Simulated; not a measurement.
# TlCl (Pm-3m): how ε∞ follows the gap

The empty bands of TlCl (Pm-3m) are shifted up rigidly by Δ, and ε∞ is computed for each shift.

Symmetry: Pm-3m, No. 221, cubic system. The conventional cell has a = 3.834 Å, b = 3.834 Å, c = 3.834 Å, α = 90.00°, β = 90.00°, γ = 90.00°. Around Tl on site a lie 8 Cl at 3.32 Å. Around Cl on site b lie 8 Tl at 3.32 Å.

Method: LDA, independent particles, k-mesh 6×6×6 with interpolation inside its cells, Gaussian parameter 0.1 eV.

Launch of the response step: `dft run input.yaml --threads 4 --pin off --max-ram 8192MiB --backend cpu --events-out ev --progress --plain --runs-dir out`. The series took 47 s in all, on 4 threads of Intel(R) Xeon(R) Processor @ 2.50GHz (Skylake/Cascade Lake), with other jobs on the host.

```
Δ (eV)     ε∞
  0.00  6.275
  0.40  5.911
  0.80  5.600
  1.20  5.333
  1.60  5.099
  2.00      ?
```

With one effective transition at E₀ and fixed dipole strength, ε∞ − 1 = A/(E₀ + Δ), so 1/(ε∞ − 1) is linear in Δ.

Working, on the rows shown:

| x = Δ (eV) | y = 1/(ε∞ − 1) |
| --- | --- |
| 0 | 0.189573 |
| 0.4 | 0.203625 |
| 0.8 | 0.217391 |
| 1.2 | 0.230787 |
| 1.6 | 0.243962 |

Means: x̄ = 0.8, ȳ = 0.21707. Σ(x − x̄)(y − ȳ) = 0.05438, Σ(x − x̄)² = 1.6. Slope = 0.05438 / 1.6 = 0.03398; intercept = ȳ − slope · x̄ = 0.18988. Turned back into ε∞, the line misses the rows shown by at most 0.0085.

Predict the last column of the withheld row from the fit.

At x = 2 the line gives y = 0.25785, that is 4.878. The run gave 4.892, so the extrapolation is off by 0.014, 1.0 % of the range in the table.

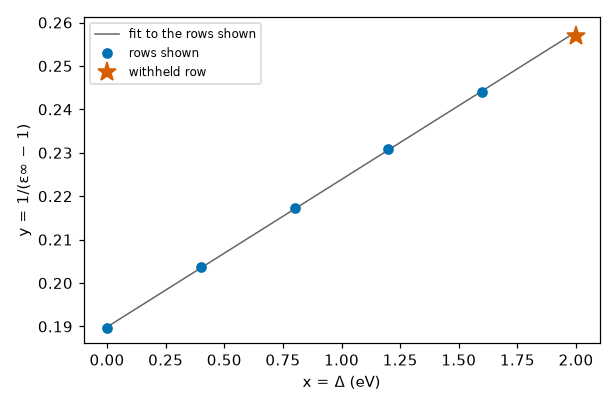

Refitted with all rows, the slope is 0.03366 and the intercept 0.19005. These give E₀ = intercept/slope = 5.6 eV, far above the least direct gap of 1.86 eV: most of the screening comes from transitions well over the edge. Over the first step ε∞ falls by 14 % per eV. The cell comes from an older database entry, whose edges can be off by a per cent or so. Excitons are left out and so are local fields. Spin-orbit coupling is left out.

[Logs are printed without paths, hosts, clocks, repeated set-up lines and the standing remarks that a program may print on its own settings, such as how far it seeks lower states.]
